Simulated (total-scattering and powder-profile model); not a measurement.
# Reading crystallite size from peak widths: KPb

KPb, tetragonal, space group I4₁/acd (No. 142), a = 11.532 Å and c = 18.868 Å. The lines were simulated for Cu Kα₁ and Kα₂ radiation with everything equal but the crystallites: large ones, ones of 100 nm and 20 nm, and ones with a microstrain of 0.2 %. The left panel shows the shape that the simulation gives one line, without its neighbours; the right one shows the widths of all lines. All widths are those of the Kα₁ line alone; the Kα₂ line beside it widens the peak that is measured.

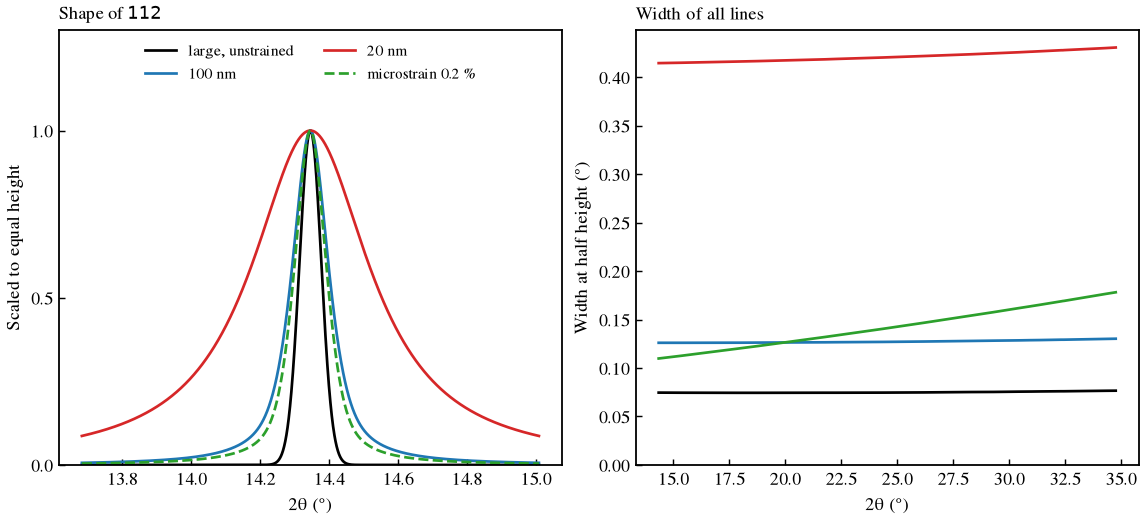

(112) at 14.3° is 0.075° wide for large, unstrained crystallites, which is the instrument's share, and 0.414° for crystallites of 20 nm. Scherrer's formula D = 0.9λ/(β cos θ), with the difference of 0.340° as β, gives 24 nm against the 20 nm put in; the two widths don't simply add, since the instrument's part is Gaussian and that of the size Lorentzian. Microstrain, a spread of the lattice constants, broadens lines by 4ε tan θ and so acts most at high angles (0.110° to 0.178° wide over this range at 0.2 %), while the size broadens them by 1/cos θ, nearly evenly at low angles. That difference tells the two apart.
